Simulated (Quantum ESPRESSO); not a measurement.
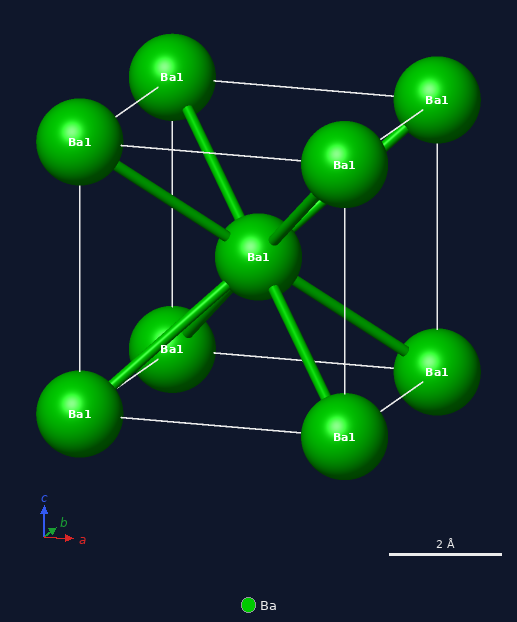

The input geometry (ball-and-stick view of the cell 2 times as large as that of the calculation, set on its symmetry axes, seen slightly off an axis; atoms are numbered from 1 in the order of the input). An atom can appear more than once, as a periodic image. Near neighbours in the periodic cell (some may lie outside the picture): Ba has 8 Ba at 4.34 Å.

# Ba: density-of-states run (part 1 of 2)

System: Ba (Im-3m, 1 atom in the cell).
Method: Kohn-Sham DFT of a periodic cell, HLE16, spin-orbit coupling, PseudoDojo 0.4 FR PBE stringent, no spin polarisation (Quantum ESPRESSO 7.5).

The structure derives from an entry of the Crystallography Open Database.

**The input**
```
&CONTROL
  calculation = 'scf'
  prefix = 'pwscf'
  outdir = './tmp'
  pseudo_dir = './pseudo'
  tprnfor = .true.
  tstress = .true.
  disk_io = 'low'
/
&SYSTEM
  ibrav = 0
  nat = 1
  ntyp = 1
  ecutwfc = 90
  nbnd = 20
  input_dft = 'XC-000I-000I-545L-000I-000I-000I'
  occupations = 'smearing'
  smearing = 'fd'
  degauss = 0.00183747
  noncolin = .true.
  lspinorb = .true.
/
&ELECTRONS
  conv_thr = 2d-10
  electron_maxstep = 120
  mixing_beta = 0.5
/
ATOMIC_SPECIES
Ba   137.3270 Ba.upf
CELL_PARAMETERS angstrom
  -2.5065000000    2.5065000000    2.5065000000
   2.5065000000   -2.5065000000    2.5065000000
   2.5065000000    2.5065000000   -2.5065000000
ATOMIC_POSITIONS crystal
Ba     0.0000000000    0.0000000000    0.0000000000
K_POINTS automatic
8 8 8 0 0 0
```

**File pp_density.in**
```
&INPUTPP
  prefix = 'pwscf'
  outdir = './tmp'
  filplot = 'density.dat'
  plot_num = 0
/
&PLOT
  nfile = 1
  filepp(1) = 'density.dat'
  iflag = 3
  output_format = 6
  fileout = 'density.cube'
/
```

**File pp_potential.in**
```
&INPUTPP
  prefix = 'pwscf'
  outdir = './tmp'
  filplot = 'potential.dat'
  plot_num = 11
/
&PLOT
  nfile = 1
  filepp(1) = 'potential.dat'
  iflag = 3
  output_format = 6
  fileout = 'potential.cube'
/
```

**File nscf.in**
```
&CONTROL
  calculation = 'nscf'
  prefix = 'pwscf'
  outdir = './tmp'
  pseudo_dir = './pseudo'
  disk_io = 'low'
/
&SYSTEM
  ibrav = 0
  nat = 1
  ntyp = 1
  ecutwfc = 90
  nbnd = 20
  input_dft = 'XC-000I-000I-545L-000I-000I-000I'
  occupations = 'tetrahedra_opt'
  noncolin = .true.
  lspinorb = .true.
/
&ELECTRONS
  conv_thr = 1d-08
  electron_maxstep = 120
  mixing_beta = 0.5
/
ATOMIC_SPECIES
Ba   137.3270 Ba.upf
CELL_PARAMETERS angstrom
  -2.5065000000    2.5065000000    2.5065000000
   2.5065000000   -2.5065000000    2.5065000000
   2.5065000000    2.5065000000   -2.5065000000
ATOMIC_POSITIONS crystal
Ba     0.0000000000    0.0000000000    0.0000000000
K_POINTS automatic
12 12 12 0 0 0
```

**File dos.in**
```
&DOS
  prefix = 'pwscf'
  outdir = './tmp'
  fildos = 'dos.dat'
  Emin = -10
  Emax = 15
  DeltaE = 0.05
/
```

Command:
```bash
OMP_NUM_THREADS=1 pw.x -in pw.in > pw.out
OMP_NUM_THREADS=1 pp.x -in pp_density.in > pp_density.out
OMP_NUM_THREADS=1 pp.x -in pp_potential.in > pp_potential.out
OMP_NUM_THREADS=1 pw.x -in nscf.in > nscf.out
OMP_NUM_THREADS=1 dos.x -in dos.in > dos.out
```

**Log**
```
This program is part of the open-source Quantum ESPRESSO suite
     for quantum simulation of materials; please cite
         "P. Giannozzi et al., J. Phys.:Condens. Matter 21 395502 (2009);
         "P. Giannozzi et al., J. Phys.:Condens. Matter 29 465901 (2017);
         "P. Giannozzi et al., J. Chem. Phys. 152 154105 (2020);
          URL
     in publications or presentations arising from this work. More details at

     IMPORTANT: XC functional enforced from input :
     Exchange-correlation= XC-000I-000I-545L-000I-000I-000I
                           (   0   0   0 545   0   0   0)
     Any further DFT definition will be discarded
     Please, verify this is what you really want

     Message from routine setup:
     using ibrav=0 with symmetry is DISCOURAGED, use correct ibrav instead

     G-vector sticks info
     --------------------
     sticks:   dense  smooth     PW     G-vecs:    dense   smooth      PW
     Sum        1821    1821    563                49181    49181    8589

     Using Slab Decomposition

     bravais-lattice index     =            0
     lattice parameter (alat)  =       8.2040  a.u.
     unit-cell volume          =     425.0693 (a.u.)^3
     number of atoms/cell      =            1
     number of atomic types    =            1
     number of electrons       =        10.00
     number of Kohn-Sham states=           20
     kinetic-energy cutoff     =      90.0000  Ry
     charge density cutoff     =     360.0000  Ry
     scf convergence threshold =      2.0E-10
     mixing beta               =       0.5000
     number of iterations used =            8  plain     mixing
     Exchange-correlation= XC-000I-000I-545L-000I-000I-000I
                           (   0   0   0 545   0   0   0)
     Non magnetic calculation with spin-orbit

     celldm(1)=   8.204029  celldm(2)=   0.000000  celldm(3)=   0.000000
     celldm(4)=   0.000000  celldm(5)=   0.000000  celldm(6)=   0.000000

     crystal axes: (cart. coord. in units of alat)
               a(1) = (  -0.577350   0.577350   0.577350 )
               a(2) = (   0.577350  -0.577350   0.577350 )
               a(3) = (   0.577350   0.577350  -0.577350 )

     reciprocal axes: (cart. coord. in units 2 pi/alat)
               b(1) = ( -0.000000  0.866025  0.866025 )
               b(2) = (  0.866025 -0.000000  0.866025 )
               b(3) = (  0.866025  0.866025  0.000000 )

     PseudoPot. # 1 for Ba read from file:
     Ba.upf
     Pseudo is Norm-conserving + core correction, Zval = 10.0
     Generated using ONCVPSP code by D. R. Hamann
     Using radial grid of 1958 points, 10 beta functions with:
                l(1) =   0
                l(2) =   0
                l(3) =   1
                l(4) =   1
                l(5) =   1
                l(6) =   1
                l(7) =   2
                l(8) =   2
                l(9) =   2
               l(10) =   2

     atomic species   valence    mass     pseudopotential
     Ba               10.00   137.32700     Ba( 1.00)

     48 Sym. Ops., with inversion, found

   Cartesian axes

     site n.     atom                  positions (alat units)
         1        Ba     tau(   1) = (   0.0000000   0.0000000   0.0000000  )

     number of k points=    29  Fermi-Dirac smearing, width (Ry)=  0.0018
                       cart. coord. in units 2pi/alat
        k(    1) = (   0.0000000   0.0000000   0.0000000), wk =   0.0019531
        k(    2) = (   0.1082532   0.1082532   0.0000000), wk =   0.0234375
        k(    3) = (   0.2165064   0.2165064   0.0000000), wk =   0.0234375
        k(    4) = (   0.3247595   0.3247595   0.0000000), wk =   0.0234375
        k(    5) = (  -0.4330127  -0.4330127   0.0000000), wk =   0.0117188
        k(    6) = (   0.2165064   0.1082532   0.1082532), wk =   0.0468750
        k(    7) = (   0.3247595   0.2165064   0.1082532), wk =   0.0937500
        k(    8) = (   0.4330127   0.3247595   0.1082532), wk =   0.0937500
        k(    9) = (   0.4330127   0.2165064   0.2165064), wk =   0.0468750
        k(   10) = (   0.5412659   0.3247595   0.2165064), wk =   0.0468750
        k(   11) = (   0.2165064   0.2165064   0.2165064), wk =   0.0156250
        k(   12) = (   0.3247595   0.3247595   0.2165064), wk =   0.0468750
        k(   13) = (   0.4330127   0.4330127   0.2165064), wk =   0.0234375
        k(   14) = (   0.0000000   0.0000000   0.2165064), wk =   0.0117188
        k(   15) = (   0.4330127   0.3247595   0.3247595), wk =   0.0468750
        k(   16) = (   0.0000000  -0.1082532   0.3247595), wk =   0.0468750
        k(   17) = (  -0.0000000  -0.2165064   0.4330127), wk =   0.0468750
        k(   18) = (   0.1082532  -0.1082532   0.4330127), wk =   0.0468750
        k(   19) = (  -0.8660254  -0.3247595  -0.3247595), wk =   0.0234375
        k(   20) = (  -0.7577722  -0.2165064  -0.3247595), wk =   0.0937500
        k(   21) = (  -0.6495191  -0.2165064  -0.2165064), wk =   0.0156250
        k(   22) = (   0.4330127   0.4330127   0.4330127), wk =   0.0039062
        k(   23) = (   0.0000000   0.0000000   0.4330127), wk =   0.0117188
        k(   24) = (  -0.0000000  -0.1082532   0.5412659), wk =   0.0468750
        k(   25) = (  -0.8660254  -0.2165064  -0.2165064), wk =   0.0234375
        k(   26) = (  -0.7577722  -0.1082532  -0.2165064), wk =   0.0468750
        k(   27) = (  -0.0000000  -0.0000000   0.6495191), wk =   0.0117188
        k(   28) = (  -0.8660254  -0.1082532  -0.1082532), wk =   0.0234375
        k(   29) = (  -0.8660254  -0.8660254  -0.8660254), wk =   0.0019531

     Dense  grid:    49181 G-vectors     FFT dimensions: (  50,  50,  50)

     WARNING: libxc functional with ID  545 depends
      on external parameters: check the user_guide of
      QE if you need to modify them or to check their
      default values.

     Initial potential from superposition of free atoms

     starting charge       9.9834, renormalised to      10.0000
     Starting wfcs are   10 randomized atomic wfcs +   10 random wfcs

     Self-consistent Calculation

     iteration #  1     ecut=    90.00 Ry     beta= 0.50
     Davidson diagonalization with overlap
     ethr =  1.00E-02,  avg # of iterations =  9.8

     Threshold (ethr) on eigenvalues was too large:
     Diagonalizing with lowered threshold

     Davidson diagonalization with overlap
     ethr =  2.50E-04,  avg # of iterations =  3.1

     total energy              =     -59.13378313 Ry
     estimated scf accuracy    <       0.02624821 Ry

     iteration #  2     ecut=    90.00 Ry     beta= 0.50
     Davidson diagonalization with overlap
     ethr =  2.62E-04,  avg # of iterations =  1.9

     total energy              =     -59.13464682 Ry
     estimated scf accuracy    <       0.00252425 Ry

     iteration #  3     ecut=    90.00 Ry     beta= 0.50
     Davidson diagonalization with overlap
     ethr =  2.52E-05,  avg # of iterations =  4.3

     total energy              =     -59.13576983 Ry
     estimated scf accuracy    <       0.00002197 Ry

     iteration #  4     ecut=    90.00 Ry     beta= 0.50
     Davidson diagonalization with overlap
     ethr =  2.20E-07,  avg # of iterations =  5.2

     total energy              =     -59.13601079 Ry
     estimated scf accuracy    <       0.00001450 Ry

     iteration #  5     ecut=    90.00 Ry     beta= 0.50
     Davidson diagonalization with overlap
     ethr =  1.45E-07,  avg # of iterations =  2.0

     total energy              =     -59.13604067 Ry
     estimated scf accuracy    <       0.00000235 Ry

     iteration #  6     ecut=    90.00 Ry     beta= 0.50
     Davidson diagonalization with overlap
     ethr =  2.35E-08,  avg # of iterations =  2.9

     total energy              =     -59.13605043 Ry
     estimated scf accuracy    <       0.00000029 Ry

     iteration #  7     ecut=    90.00 Ry     beta= 0.50
     Davidson diagonalization with overlap
     ethr =  2.91E-09,  avg # of iterations =  3.6

     total energy              =     -59.13605209 Ry
     estimated scf accuracy    <       0.00000017 Ry

     iteration #  8     ecut=    90.00 Ry     beta= 0.50
     Davidson diagonalization with overlap
     ethr =  1.66E-09,  avg # of iterations =  2.2

     total energy              =     -59.13605180 Ry
     estimated scf accuracy    <       0.00000002 Ry

     iteration #  9     ecut=    90.00 Ry     beta= 0.50
     Davidson diagonalization with overlap
     ethr =  2.09E-10,  avg # of iterations =  3.6

     End of self-consistent calculation

          k = 0.0000 0.0000 0.0000 (  6099 PWs)   bands (ev):

   -26.0371 -26.0371 -12.1407 -12.1407  -9.9141  -9.9141  -9.9141  -9.9141
     2.1165   2.1165   6.4280   6.4280   6.4280   6.4280   6.5325   6.5325
     7.7924   7.7924   7.7924   7.7924

          k = 0.1083 0.1083 0.0000 (  6146 PWs)   bands (ev):

   -26.0324 -26.0324 -12.1583 -12.1583  -9.9571  -9.9571  -9.9226  -9.9226
     2.3826   2.3826   6.2486   6.2486   6.3204   6.3204   6.7418   6.7418
     7.5327   7.5327   7.7814   7.7814

          k = 0.2165 0.2165 0.0000 (  6132 PWs)   bands (ev):

   -26.0211 -26.0211 -12.2013 -12.2013 -10.0569 -10.0569  -9.9426  -9.9426
     3.0668   3.0668   5.8297   5.8297   5.8468   5.8468   7.5048   7.5048
     7.5535   7.5535   7.8465   7.8465

          k = 0.3248 0.3248 0.0000 (  6136 PWs)   bands (ev):

   -26.0097 -26.0097 -12.2453 -12.2453 -10.1512 -10.1512  -9.9619  -9.9619
     3.7427   3.7427   5.5190   5.5190   5.6198   5.6198   7.7545   7.7545
     8.0529   8.0529   8.6654   8.6654

          k =-0.4330-0.4330 0.0000 (  6164 PWs)   bands (ev):

   -26.0050 -26.0050 -12.2638 -12.2638 -10.1888 -10.1888  -9.9696  -9.9696
     3.9334   3.9334   5.3995   5.3995   5.8066   5.8066   7.7660   7.7660
     8.2268   8.2268   9.4684   9.4684

          k = 0.2165 0.1083 0.1083 (  6142 PWs)   bands (ev):

   -26.0244 -26.0244 -12.1885 -12.1885 -10.0250 -10.0250  -9.9405  -9.9405
     2.8671   2.8671   5.9390   5.9390   5.9831   5.9831   7.2779   7.2779
     7.3418   7.3418   7.9540   7.9540

          k = 0.3248 0.2165 0.1083 (  6133 PWs)   bands (ev):

   -26.0131 -26.0131 -12.2316 -12.2316 -10.1149 -10.1149  -9.9674  -9.9674
     3.6210   3.6210   5.4929   5.4929   5.6606   5.6606   7.4573   7.4573
     8.1237   8.1237   8.3011   8.3011

          k = 0.4330 0.3248 0.1083 (  6130 PWs)   bands (ev):

   -26.0050 -26.0050 -12.2623 -12.2623 -10.1762 -10.1762  -9.9859  -9.9859
     4.0903   4.0903   5.3996   5.3996   5.5847   5.5847   7.6517   7.6517
     8.2390   8.2390   9.3940   9.3940
```

The Quantum ESPRESSO run behind this took 3.6 min of wall time on one thread of AMD EPYC 7B13 (Zen 3). The host was shared with other jobs, which can slow a run.
